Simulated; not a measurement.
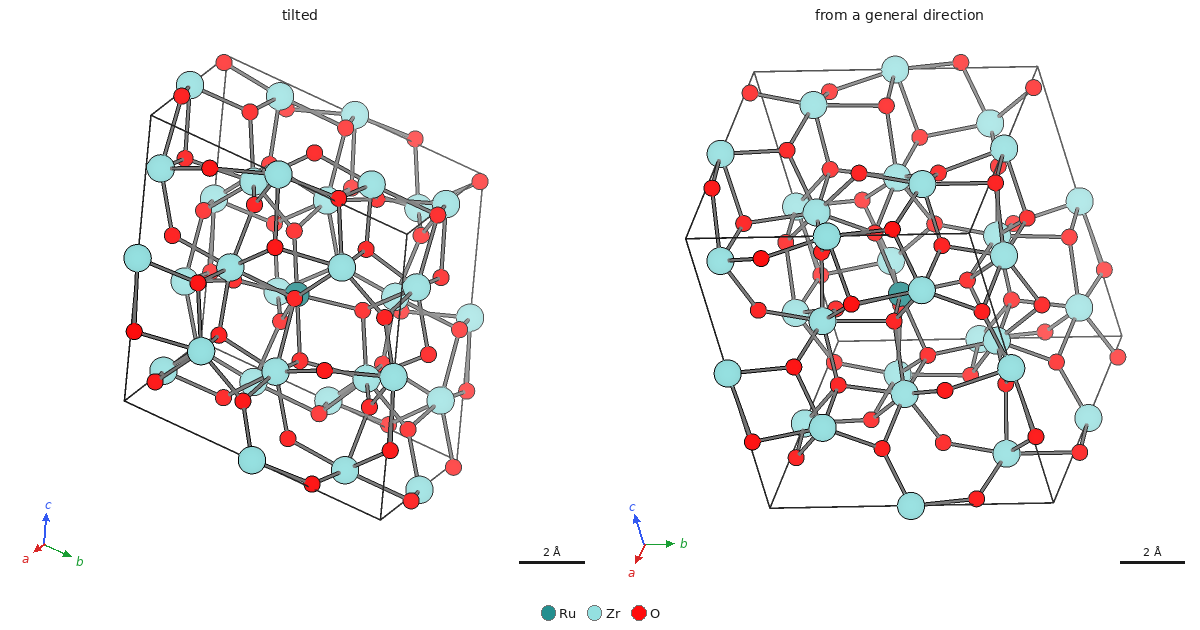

Drawn in the ball-and-stick manner and seen slightly off an axis and from a general direction. One supercell is framed, with atoms on its boundary repeated. The host is ZrO2, in a cell of 48 sites, and the cell carries a charge of -1.

> Identify the point defect.

Ruthenium on a zirconium site (a substitutional impurity). It is bonded to six O at about 2.0 to 2.2 Å. Not all metal-metal contacts are counted.

Calculation details: unnamed code, DFT PBE, scalar-relativistic, plane waves, PAW; a kinetic-energy cutoff of 420 eV, a 2×2×2 k-point mesh, Gaussian smearing of 0.01 eV, collinear spins.

> Does the defect carry a magnetic moment?

Yes, 1.0 μB in the cell.

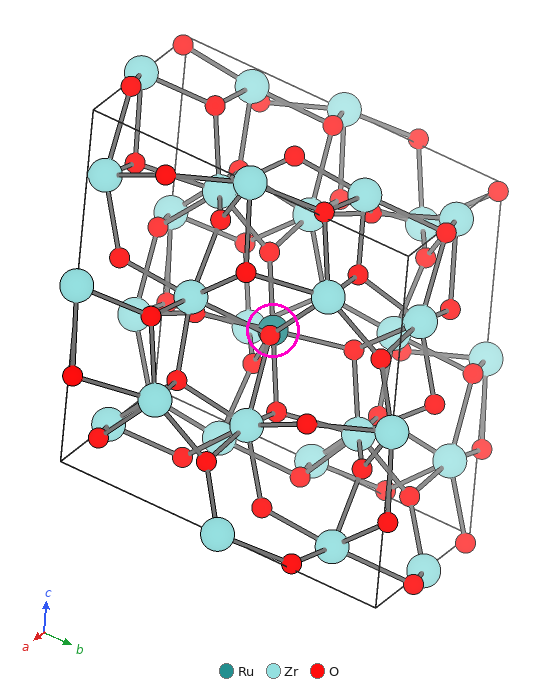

The same cell with a ring at the defect's site.

The atoms were relaxed in the host's cell with the program, DFT PBE, scalar-relativistic, plane waves, PAW.

Cost: the PBE relaxation behind this (48 atoms in its input) took 2.7 min of wall time on 4 threads of Arm Neoverse V2, with a peak memory of 3.1 GiB. The machine was shared with other jobs. The program was a development build.
